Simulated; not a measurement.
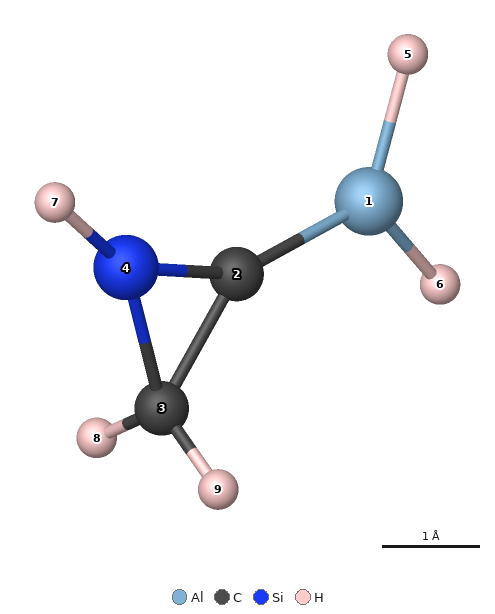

**Figure 1.** The structure as given in the input (ball-and-stick view, seen at a tilt; atoms are numbered from 1 in the order of the input). Sticks mark near contacts. Bond lengths as drawn: Al–C 1.90 Å, Al–H 1.59 Å, C–C 1.60 Å, C–H 1.09 Å, C–Si 1.69 to 1.83 Å and H–Si 1.48 Å.

**Single-point calculation, with input and output: C2H5AlSi**

C2H5AlSi, computed with RKS PBE0-D4/def2-TZVPP.

The geometry comes from this level: PBE0-D4/def2-TZVP.

Input file
```yaml
crystal:
  periodic: [false, false, false]
  atoms:
    - {symbol: Al, position_ang: [-0.566679, 1.521189, -1.153229]}
    - {symbol: C, position_ang: [0.163736, 0.054080, -0.200256]}
    - {symbol: C, position_ang: [-0.152135, -0.839728, 1.087460]}
    - {symbol: Si, position_ang: [1.309678, -1.158145, 0.039562]}
    - {symbol: H, position_ang: [0.200971, 2.042469, -2.442535]}
    - {symbol: H, position_ang: [-1.916042, 2.221059, -0.686020]}
    - {symbol: H, position_ang: [2.529529, -1.917269, -0.304383]}
    - {symbol: H, position_ang: [-0.057890, -0.353276, 2.057612]}
    - {symbol: H, position_ang: [-1.035727, -1.475151, 1.039093]}
basis:
  gaussian: {orbitals: def2-TZVPP}
hamiltonian: {xc: pbe0, dispersion: d4}
output: {orbitals: {seedname: orbitals}}
```

Run on 2 threads of AMD EPYC, 23 GiB of memory available, shared host.

Launched with:
```bash
dft run in.yaml --threads 2 --pin off --events-out ev --progress --plain --max-ram 4352MiB
```

Output
```
Functional definition: PBE0
  name "PBE0"
  cite "Adamo & Barone, J. Chem. Phys. 110, 6158 (1999) doi:10.1063/1.478522"
  cite "Perdew, Burke & Ernzerhof, Phys. Rev. Lett. 77, 3865 (1996) doi:10.1103/PhysRevLett.77.3865"
  parent pbe
  parameter a = 0.25
  parameter kappa = 0.804
  parameter beta = 0.06672455060314922
  exchange = (1 - a)*pbe_x(kappa = kappa, mu = beta*pi^2/3) + a*exact_x
  correlation = pbe_c(beta = beta)
1246 factors; their error is unknown
mean field evaluation 1: about -16603.7628 eV, gradient 7.4e1 eV
mean field evaluation 2: about -16530.0273 eV, gradient 1.6e2 eV
mean field evaluation 4: about -16617.4103 eV, gradient 1.6e1 eV
mean field evaluation 8: about -16618.1458 eV, gradient 1.2e-1 eV
mean field evaluation 16: about -16618.1716 eV, gradient 1.8e-4 eV
mean field -16618.17159030 eV, -610.7065417424 hartree, gradient 5.5e-5 eV, S^2 0.000000; 0 other end points of the search recorded, 0 dependent functions left out
reference -16618.17162832 eV, -610.7065431394 hartree; 22, 22 occupied and 194, 194 virtual orbitals, 1246 factors
Total energy: -16618.34487746 eV, -610.7129099280 hartree
```

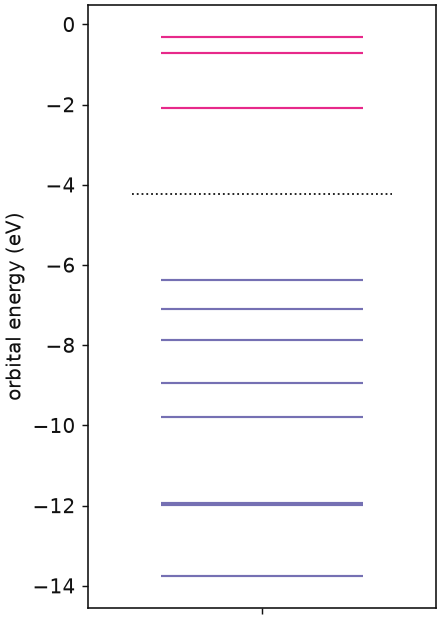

**Figure 2.** Orbital energies near the frontier; the dotted line parts filled from empty levels, and levels within 0.02 eV of each other stand side by side. Highest filled −6.37 eV, lowest empty −2.07 eV, 4.30 eV apart.

Key numbers

| quantity | value |
| --- | --- |
| outcome | converged |
| total energy | −16618.3449 eV |
| mean-field energy | −16618.1716 eV |
| dispersion energy | −0.1732 eV |
| SCF solution under orbital rotations | stable |
| HOMO | −6.37 eV |
| LUMO | −2.07 eV |
| wall time | 2.9 s (CPU time 5.6 s) |
| peak memory | 0.46 GiB |
